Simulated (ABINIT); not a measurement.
# MgF2 (Sellaite): G0W0 with ABINIT, start to end, part 2 of 3

Wanted: ground state, empty states, screening and self-energy for MgF2 (Sellaite).

ABINIT 10.8.3; PBE and many-body steps on it, plane waves. Known limits of the many-body steps: not at the basis limit; coarse k mesh.

So far. Step 2 (Ground state): The gap is direct, at Γ.

## (3) Bands along the symmetry lines

Level of this step: DFT, PBE, plane waves, norm-conserving pseudopotentials (ABINIT).

Levels along a band path, at the cheap level, show where the edges lie and whether the meshes to come will hold them.

The input, run.abi:

```
acell 3*1.0 Angstrom
rprim 
  4.625000000000 0.000000000000 0.000000000000
  0.000000000000 4.625000000000 0.000000000000
  0.000000000000 0.000000000000 3.052000000000
ntypat 2
znucl 12 9
natom 6
typat 1 1 2 2 2 2
xred 
  0.000000000000 0.000000000000 0.000000000000
  0.500000000000 0.500000000000 0.500000000000
  0.303000000000 0.303000000000 0.000000000000
  0.197000000000 0.803000000000 0.500000000000
  0.697000000000 0.697000000000 0.000000000000
  0.803000000000 0.197000000000 0.500000000000
pp_dirpath "pseudos"
pseudos "Mg.upf, F.upf"
ecut 38
iscf -2
irdden 1
kptopt 0
nkpt 75
kpt 
  0.00000000 0.00000000 0.00000000
  0.00000000 0.06250000 0.00000000
  0.00000000 0.12500000 0.00000000
  0.00000000 0.18750000 0.00000000
  0.00000000 0.25000000 0.00000000
  0.00000000 0.31250000 0.00000000
  0.00000000 0.37500000 0.00000000
  0.00000000 0.43750000 0.00000000
  0.00000000 0.50000000 0.00000000
  0.06250000 0.50000000 0.00000000
  0.12500000 0.50000000 0.00000000
  0.18750000 0.50000000 0.00000000
  0.25000000 0.50000000 0.00000000
  0.31250000 0.50000000 0.00000000
  0.37500000 0.50000000 0.00000000
  0.43750000 0.50000000 0.00000000
  0.50000000 0.50000000 0.00000000
  0.43750000 0.43750000 0.00000000
  0.37500000 0.37500000 0.00000000
  0.31250000 0.31250000 0.00000000
  0.25000000 0.25000000 0.00000000
  0.18750000 0.18750000 0.00000000
  0.12500000 0.12500000 0.00000000
  0.06250000 0.06250000 0.00000000
  0.00000000 0.00000000 0.00000000
  0.00000000 0.00000000 0.06250000
  0.00000000 0.00000000 0.12500000
  0.00000000 0.00000000 0.18750000
  0.00000000 0.00000000 0.25000000
  0.00000000 0.00000000 0.31250000
  0.00000000 0.00000000 0.37500000
  0.00000000 0.00000000 0.43750000
  0.00000000 0.00000000 0.50000000
  0.00000000 0.06250000 0.50000000
  0.00000000 0.12500000 0.50000000
  0.00000000 0.18750000 0.50000000
  0.00000000 0.25000000 0.50000000
  0.00000000 0.31250000 0.50000000
  0.00000000 0.37500000 0.50000000
  0.00000000 0.43750000 0.50000000
  0.00000000 0.50000000 0.50000000
  0.06250000 0.50000000 0.50000000
  0.12500000 0.50000000 0.50000000
  0.18750000 0.50000000 0.50000000
  0.25000000 0.50000000 0.50000000
  0.31250000 0.50000000 0.50000000
  0.37500000 0.50000000 0.50000000
  0.43750000 0.50000000 0.50000000
  0.50000000 0.50000000 0.50000000
  0.43750000 0.43750000 0.50000000
  0.37500000 0.37500000 0.50000000
  0.31250000 0.31250000 0.50000000
  0.25000000 0.25000000 0.50000000
  0.18750000 0.18750000 0.50000000
  0.12500000 0.12500000 0.50000000
  0.06250000 0.06250000 0.50000000
  0.00000000 0.00000000 0.50000000
  0.00000000 0.50000000 0.00000000
  0.00000000 0.50000000 0.06250000
  0.00000000 0.50000000 0.12500000
  0.00000000 0.50000000 0.18750000
  0.00000000 0.50000000 0.25000000
  0.00000000 0.50000000 0.31250000
  0.00000000 0.50000000 0.37500000
  0.00000000 0.50000000 0.43750000
  0.00000000 0.50000000 0.50000000
  0.50000000 0.50000000 0.00000000
  0.50000000 0.50000000 0.06250000
  0.50000000 0.50000000 0.12500000
  0.50000000 0.50000000 0.18750000
  0.50000000 0.50000000 0.25000000
  0.50000000 0.50000000 0.31250000
  0.50000000 0.50000000 0.37500000
  0.50000000 0.50000000 0.43750000
  0.50000000 0.50000000 0.50000000
istwfk *1
nband 31
nbdbuf 2
tolwfr 1e-08
nstep 40
prtwf 0
prtvol 0
indata_prefix "in"
outdata_prefix "out"
tmpdata_prefix "tmp"
```

The run is started by

```
$ OMP_NUM_THREADS=1 mpirun -n 4 abinit run.abi > log
```

Numbers of over 12 decimals in the logs are rounded to 6 here.

The program printed:

```text
.Version 10.8.3 of ABINIT. v10.8.2 released Aug 2026.

 Symmetries : space group P4_2/m n m (#136); Bravais tP (primitive tetrag.)
[... echo of the input left out ...]
== DATASET  1 ==================================================================
-   mpi_nproc: 4, omp_nthreads: 1 (-1 if OMP is not activated)

--- !DatasetInfo
iteration_state: {dtset: 1, }
dimensions: {natom: 6, nkpt: 75, mband: 31, nsppol: 1, nspinor: 1, nspden: 1, mpw: 4968, }
cutoff_energies: {ecut:  38.0, pawecutdg:  -1.0, }
electrons: {nelect:   4.80000000E+01, charge:   0.00000000E+00, occopt:   1.00000000E+00, tsmear:   1.00000000E-02, }

 Real(R)+Recip(G) space primitive vectors, cartesian coordinates (Bohr,Bohr^-1):
 R(1)=  8.7399833  0.0000000  0.0000000  G(1)=  0.1144167  0.0000000  0.0000000
 R(2)=  0.0000000  8.7399833  0.0000000  G(2)=  0.0000000  0.1144167  0.0000000
 R(3)=  0.0000000  0.0000000  5.7674441  G(3)=  0.0000000  0.0000000  0.1733870
 Unit cell volume ucvol=  4.4055954E+02 bohr^3
 Angles (23,13,12)=  9.00000000E+01  9.00000000E+01  9.00000000E+01 degrees

 getcut: wavevector=  0.0000  0.0000  0.0000  ngfft=  50  50  36
         ecut(hartree)=     38.000   => boxcut(ratio)=   2.06159

--- Pseudopotential description ------------------------------------------------
- Mg Generated using ONCVPSP code by D. R. Hamann
- 12.00000  10.00000  171031                  znucl, zion, pspdat
12 -101130 1 -1 1510                          pspcod,pspxc,lmax,lloc,mmax
     nproj     2     2     0
  pspatm : epsatm=    9.22893308
         --- l  ekb(1:nproj) -->
             0    2.250005   -0.808630
             1   -6.469357   -2.503313
 pspatm: atomic psp has been read  and splines computed

- F Generated using ONCVPSP code by D. R. Hamann
-  9.00000   7.00000  171031                  znucl, zion, pspdat
12 -101130 2 -1 832                           pspcod,pspxc,lmax,lloc,mmax
     nproj     2     2     1
  pspatm : epsatm=    4.87625608
         --- l  ekb(1:nproj) -->
             0    6.519403    1.070094
[...]
2   -2.441503
 pspatm: atomic psp has been read  and splines computed

--------------------------------------------------------------------------------

================================================================================
 prteigrs : about to open file out_EIG
 Non-SCF case, kpt    1 (  0.00000  0.00000  0.00000), residuals and eigenvalues=
  7.90E-09  3.22E-09  2.21E-09  5.28E-09  1.87E-09  3.58E-09  8.69E-09  7.06E-10
  3.42E-09  1.44E-09  5.64E-09  3.27E-09  2.13E-09  4.60E-09  3.68E-09  6.32E-09
  4.52E-09  3.06E-09  1.50E-09  4.99E-09  1.77E-09  1.99E-09  3.33E-09  2.00E-09
  1.68E-09  4.85E-09  8.32E-09  4.51E-09  4.80E-09  1.89E-06  2.80E-09
 -2.6028E+00 -2.6028E+00 -1.3826E+00 -1.3826E+00 -1.3815E+00 -1.3815E+00
 -1.3814E+00 -1.3813E+00 -7.5687E-01 -7.2649E-01 -7.2649E-01 -7.2411E-01
[...]
-4.9024E-02 -4.9024E-02 -1.9680E-02 -1.9680E-02 -1.5197E-02 -1.5197E-02
  4.9354E-01  4.9354E-01  4.9420E-01  4.9420E-01  5.4090E-01  5.4143E-01
  5.5699E-01

--- !ResultsGS
iteration_state: {dtset: 1, }
comment   : Summary of ground state results
lattice_vectors:
- [  8.7399833,   0.0000000,   0.0000000, ]
- [  0.0000000,   8.7399833,   0.0000000, ]
- [  0.0000000,   0.0000000,   5.7674441, ]
lattice_lengths: [   8.73998,    8.73998,    5.76744, ]
lattice_angles: [ 90.000,  90.000,  90.000, ] # degrees, (23, 13, 12)
lattice_volume:   4.4055954E+02
convergence: {deltae:  0.000E+00, res2:  0.000E+00, residm:  9.997E-09, diffor:  0.000E+00, }
etotal    :  -2.17847797E+02
entropy   :   0.00000000E+00
fermie    :   2.49386954E-03
cartesian_stress_tensor: null
pressure_GPa: null
xred      :
- [  0.0000E+00,   0.0000E+00,   0.0000E+00, Mg]
- [  5.0000E-01,   5.0000E-01,   5.0000E-01, Mg]
- [  3.0300E-01,   3.0300E-01,   0.0000E+00,  F]
- [  1.9700E-01,   8.0300E-01,   5.0000E-01,  F]
- [  6.9700E-01,   6.9700E-01,   0.0000E+00,  F]
- [  8.0300E-01,   1.9700E-01,   5.0000E-01,  F]
cartesian_forces: null
force_length_stats: {min: null, max: null, mean: null, }

 Integrated electronic density in atomic spheres:
 ------------------------------------------------
 Atom  Sphere_radius  Integrated_density
[...]
================================================================================

 ----iterations are completed or convergence reached----

 Mean square residual over all n,k,spin=   45.050E-10; max=  99.966E-10
 reduced coordinates (array xred) for    6 atoms
[...]
0.697000000000      0.697000000000      0.000000000000
       0.803000000000      0.197000000000      0.500000000000

 cartesian coordinates (angstrom) at end:
    1      0.000000     0.000000     0.000000
    2      2.312500     2.312500     1.526000
    3      1.401375     1.401375     0.000000
    4      0.911125     3.713875     1.526000
    5      3.223625     3.223625     0.000000
    6      3.713875     0.911125     1.526000
 length scales=  1.889726125908  1.889726125908  1.889726125908 bohr
              =  1.000000000000  1.000000000000  1.000000000000 angstroms
 prteigrs : about to open file out_EIG
 Eigenvalues (hartree) for nkpt=  75  k points:
 kpt#   1, nband= 31, wtk=  1.00000, kpt=  0.0000  0.0000  0.0000 (reduced coord)
[...]
kpt#   2, nband= 31, wtk=  1.00000, kpt=  0.0000  0.0625  0.0000 (reduced coord)
[...]
kpt#   3, nband= 31, wtk=  1.00000, kpt=  0.0000  0.1250  0.0000 (reduced coord)
[...]
kpt#  74, nband= 31, wtk=  1.00000, kpt=  0.5000  0.5000  0.4375 (reduced coord)
[...]
0.48828    0.48828    0.48938    0.48938    0.54825    0.54889    0.56146
 kpt#  75, nband= 31, wtk=  1.00000, kpt=  0.5000  0.5000  0.5000 (reduced coord)
[...]
-0.73211   -0.73211   -0.72582   -0.72582   -0.13499   -0.13499   -0.10798   -0.10798
  -0.05138   -0.05138   -0.04902   -0.04902   -0.01968   -0.01968   -0.01520   -0.01520
   0.49354    0.49354    0.49420    0.49420    0.54090    0.54143    0.55699

== END DATASET(S) ==============================================================
================================================================================

 -outvars: echo values of variables after computation  --------
            nband          31
             nkpt          75
          spgroup         136
 [... the other variables as echoed above ...]

 Calculation completed.
```

Run time: 88 s. Hardware: 4 MPI ranks of Intel Xeon Platinum 8259CL at 2.50GHz (Skylake/Cascade Lake), shared host; peak memory 0.47 GiB.

This step gave:

| Quantity | Value |
| --- | --- |
| gap | 7.152 eV |
| k of the valence top | 0, 0, 0 |
| k of the conduction bottom | 0, 0, 0 |
| least direct gap | 7.152 eV |

The gap is 7.152 eV, as in the run before at this level.

The electronic bands at the labelled points (eV, zero at the top of the highest filled band):

| point | band 21 | band 22 | band 23 | band 24 | band 25 | band 26 | band 27 | band 28 |
| --- | --- | --- | --- | --- | --- | --- | --- | --- |
| Γ | -0.74 | -0.33 | -0.33 | 0.00 | 7.15 | 12.31 | 12.31 | 13.82 |
| X | -0.98 | -0.98 | -0.38 | -0.38 | 9.55 | 9.55 | 13.56 | 13.56 |
| M | -0.95 | -0.95 | -0.77 | -0.77 | 11.25 | 11.25 | 11.34 | 11.34 |
| Γ | -0.74 | -0.33 | -0.33 | 0.00 | 7.15 | 12.31 | 12.31 | 13.82 |
| Z | -1.14 | -1.14 | -0.85 | -0.85 | 11.88 | 11.88 | 15.02 | 15.02 |
| R | -0.73 | -0.73 | -0.66 | -0.66 | 12.79 | 12.79 | 13.49 | 13.49 |
| A | -0.60 | -0.60 | -0.48 | -0.48 | 13.36 | 13.36 | 13.38 | 13.38 |
| Z | -1.14 | -1.14 | -0.85 | -0.85 | 11.88 | 11.88 | 15.02 | 15.02 |
| jump to X | -0.98 | -0.98 | -0.38 | -0.38 | 9.55 | 9.55 | 13.56 | 13.56 |
| R | -0.73 | -0.73 | -0.66 | -0.66 | 12.79 | 12.79 | 13.49 | 13.49 |
| jump to M | -0.95 | -0.95 | -0.77 | -0.77 | 11.25 | 11.25 | 11.34 | 11.34 |
| A | -0.60 | -0.60 | -0.48 | -0.48 | 13.36 | 13.36 | 13.38 | 13.38 |

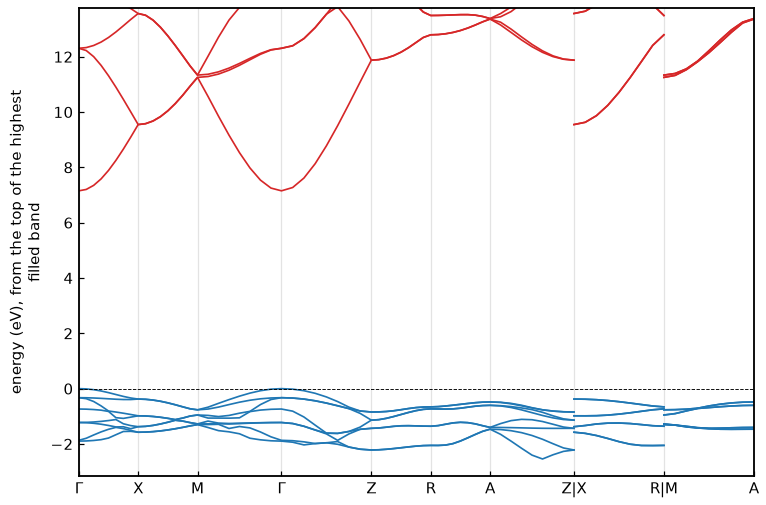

Electronic bands along the path; lines of filled and empty bands in two colours.

## (4) Empty states on the mesh, 4×4×4 mesh, 74 bands

The sums over transitions need many empty states on a uniform mesh; this step solves for them.

The input, run.abi:

```
acell 3*1.0 Angstrom
rprim 
  4.625000000000 0.000000000000 0.000000000000
  0.000000000000 4.625000000000 0.000000000000
  0.000000000000 0.000000000000 3.052000000000
ntypat 2
znucl 12 9
natom 6
typat 1 1 2 2 2 2
xred 
  0.000000000000 0.000000000000 0.000000000000
  0.500000000000 0.500000000000 0.500000000000
  0.303000000000 0.303000000000 0.000000000000
  0.197000000000 0.803000000000 0.500000000000
  0.697000000000 0.697000000000 0.000000000000
  0.803000000000 0.197000000000 0.500000000000
pp_dirpath "pseudos"
pseudos "Mg.upf, F.upf"
ecut 38
ngkpt 4 4 4
nshiftk 1
shiftk 0 0 0
kptopt 1
chksymbreak 0
iscf -2
irdden 1
istwfk *1
nband 74
nbdbuf 6
tolwfr 1e-09
nstep 60
prtvol 0
indata_prefix "in"
outdata_prefix "out"
tmpdata_prefix "tmp"
```

The program printed:

```text
.Version 10.8.3 of ABINIT. v10.8.2 released Aug 2026.

 Symmetries : space group P4_2/m n m (#136); Bravais tP (primitive tetrag.)
[... echo of the input left out ...]
== DATASET  1 ==================================================================
-   mpi_nproc: 4, omp_nthreads: 1 (-1 if OMP is not activated)

--- !DatasetInfo
iteration_state: {dtset: 1, }
dimensions: {natom: 6, nkpt: 18, mband: 74, nsppol: 1, nspinor: 1, nspden: 1, mpw: 4960, }
cutoff_energies: {ecut:  38.0, pawecutdg:  -1.0, }
electrons: {nelect:   4.80000000E+01, charge:   0.00000000E+00, occopt:   1.00000000E+00, tsmear:   1.00000000E-02, }

 Real(R)+Recip(G) space primitive vectors, cartesian coordinates (Bohr,Bohr^-1):
 R(1)=  8.7399833  0.0000000  0.0000000  G(1)=  0.1144167  0.0000000  0.0000000
 R(2)=  0.0000000  8.7399833  0.0000000  G(2)=  0.0000000  0.1144167  0.0000000
 R(3)=  0.0000000  0.0000000  5.7674441  G(3)=  0.0000000  0.0000000  0.1733870
 Unit cell volume ucvol=  4.4055954E+02 bohr^3
 Angles (23,13,12)=  9.00000000E+01  9.00000000E+01  9.00000000E+01 degrees

 getcut: wavevector=  0.0000  0.0000  0.0000  ngfft=  50  50  36
         ecut(hartree)=     38.000   => boxcut(ratio)=   2.06159

--- Pseudopotential description ------------------------------------------------
- Mg Generated using ONCVPSP code by D. R. Hamann
- 12.00000  10.00000  171031                  znucl, zion, pspdat
12 -101130 1 -1 1510                          pspcod,pspxc,lmax,lloc,mmax
     nproj     2     2     0
  pspatm : epsatm=    9.22893308
         --- l  ekb(1:nproj) -->
             0    2.250005   -0.808630
             1   -6.469357   -2.503313
 pspatm: atomic psp has been read  and splines computed

- F Generated using ONCVPSP code by D. R. Hamann
-  9.00000   7.00000  171031                  znucl, zion, pspdat
12 -101130 2 -1 832                           pspcod,pspxc,lmax,lloc,mmax
     nproj     2     2     1
  pspatm : epsatm=    4.87625608
         --- l  ekb(1:nproj) -->
             0    6.519403    1.070094
[...]
2   -2.441503
 pspatm: atomic psp has been read  and splines computed

--------------------------------------------------------------------------------

================================================================================
 prteigrs : about to open file out_EIG
 Non-SCF case, kpt    1 (  0.00000  0.00000  0.00000), residuals and eigenvalues=
  4.38E-10  4.28E-10  9.90E-11  7.86E-10  8.93E-11  8.38E-10  7.92E-11  6.63E-11
  2.10E-10  3.93E-10  7.17E-10  4.06E-10  1.64E-10  1.18E-10  9.25E-11  1.55E-10
  7.19E-11  6.58E-10  5.02E-11  9.03E-11  8.16E-11  1.13E-10  1.11E-10  1.09E-10
[...]
9.88E-05  5.09E-05
 -2.6028E+00 -2.6028E+00 -1.3826E+00 -1.3826E+00 -1.3815E+00 -1.3815E+00
 -1.3814E+00 -1.3813E+00 -7.5687E-01 -7.2649E-01 -7.2649E-01 -7.2411E-01
 -1.4666E-01 -8.8517E-02 -7.4028E-02 -7.4028E-02 -6.7254E-02 -6.6182E-02
[...]
1.4388E+00  1.4810E+00  1.4917E+00  1.5040E+00  1.5124E+00  1.5124E+00
  1.5391E+00  1.5957E+00  1.5957E+00  1.6860E+00  1.7193E+00  1.7647E+00
  1.7651E+00  1.7851E+00
 prteigrs : prtvol=0 or 1, do not print more k-points.

--- !ResultsGS
iteration_state: {dtset: 1, }
comment   : Summary of ground state results
lattice_vectors:
- [  8.7399833,   0.0000000,   0.0000000, ]
- [  0.0000000,   8.7399833,   0.0000000, ]
- [  0.0000000,   0.0000000,   5.7674441, ]
lattice_lengths: [   8.73998,    8.73998,    5.76744, ]
lattice_angles: [ 90.000,  90.000,  90.000, ] # degrees, (23, 13, 12)
lattice_volume:   4.4055954E+02
convergence: {deltae:  0.000E+00, res2:  0.000E+00, residm:  9.955E-10, diffor:  0.000E+00, }
etotal    :  -2.17847797E+02
entropy   :   0.00000000E+00
fermie    :   2.49386954E-03
cartesian_stress_tensor: null
pressure_GPa: null
xred      :
- [  0.0000E+00,   0.0000E+00,   0.0000E+00, Mg]
- [  5.0000E-01,   5.0000E-01,   5.0000E-01, Mg]
- [  3.0300E-01,   3.0300E-01,   0.0000E+00,  F]
- [  1.9700E-01,   8.0300E-01,   5.0000E-01,  F]
- [  6.9700E-01,   6.9700E-01,   0.0000E+00,  F]
- [  8.0300E-01,   1.9700E-01,   5.0000E-01,  F]
cartesian_forces: null
force_length_stats: {min: null, max: null, mean: null, }

 Integrated electronic density in atomic spheres:
 ------------------------------------------------
 Atom  Sphere_radius  Integrated_density
[...]
================================================================================

 ----iterations are completed or convergence reached----

 Mean square residual over all n,k,spin=   38.603E-11; max=  99.553E-11
 reduced coordinates (array xred) for    6 atoms
[...]
0.697000000000      0.697000000000      0.000000000000
       0.803000000000      0.197000000000      0.500000000000

 cartesian coordinates (angstrom) at end:
    1      0.000000     0.000000     0.000000
    2      2.312500     2.312500     1.526000
    3      1.401375     1.401375     0.000000
    4      0.911125     3.713875     1.526000
    5      3.223625     3.223625     0.000000
    6      3.713875     0.911125     1.526000
 length scales=  1.889726125908  1.889726125908  1.889726125908 bohr
              =  1.000000000000  1.000000000000  1.000000000000 angstroms
 prteigrs : about to open file out_EIG
 Eigenvalues (hartree) for nkpt=  18  k points:
 kpt#   1, nband= 74, wtk=  0.01563, kpt=  0.0000  0.0000  0.0000 (reduced coord)
[...]
1.39222    1.41490    1.41490    1.43053    1.43881    1.48100    1.49167    1.50396
   1.51238    1.51238    1.53911    1.59574    1.59574    1.68597    1.71933    1.76466
   1.76506    1.78507
 prteigrs : prtvol=0 or 1, do not print more k-points.

== END DATASET(S) ==============================================================
================================================================================

 -outvars: echo values of variables after computation  --------
            nband          74
             nkpt          18
          spgroup         136
 [... the other variables as echoed above ...]

 Calculation completed.
```

It took 58 s on 4 MPI ranks; peak memory 0.41 GiB; 3.9 min of CPU time.

Numbers from this step:

```yaml
gap: 7.152 eV
k_of_the_valence_top: 0, 0, 0
k_of_the_conduction_bottom: 0, 0, 0
least_direct_gap: 7.152 eV
k_points_computed: 18
lowest_point_of_the_top_converged_band_above_the_valence_top: 42.80 eV
```

On this mesh the gap is 7.152 eV.

(Part 2 of 3 ends here.)

[Paths, hosts, dates, memory and timing lines, banners, echoed tables and standing remarks are left out of the program output.]

[Logs are printed without paths, hosts, clocks, repeated set-up lines and the standing remarks that a program may print on its own settings, such as how far it seeks lower states.]

[Runs of the session that timed out or met a known fault of the program may be left out.]

[Hosts, paths, dates, database ids (printed as entryN), source tags and the programs' standing remarks are cut or masked in the printed files.]

[G0W0 gaps are taken among the corrected bands and points alone; a level outside them can change the order at an edge.]

[Where the unnamed code stands beside ABINIT at settings called matched, ABINIT's density can come from a denser mesh and the files from another edition; pairs whose starting gaps differed by over 0.03 eV were left out, so agreement reads better than it is.]
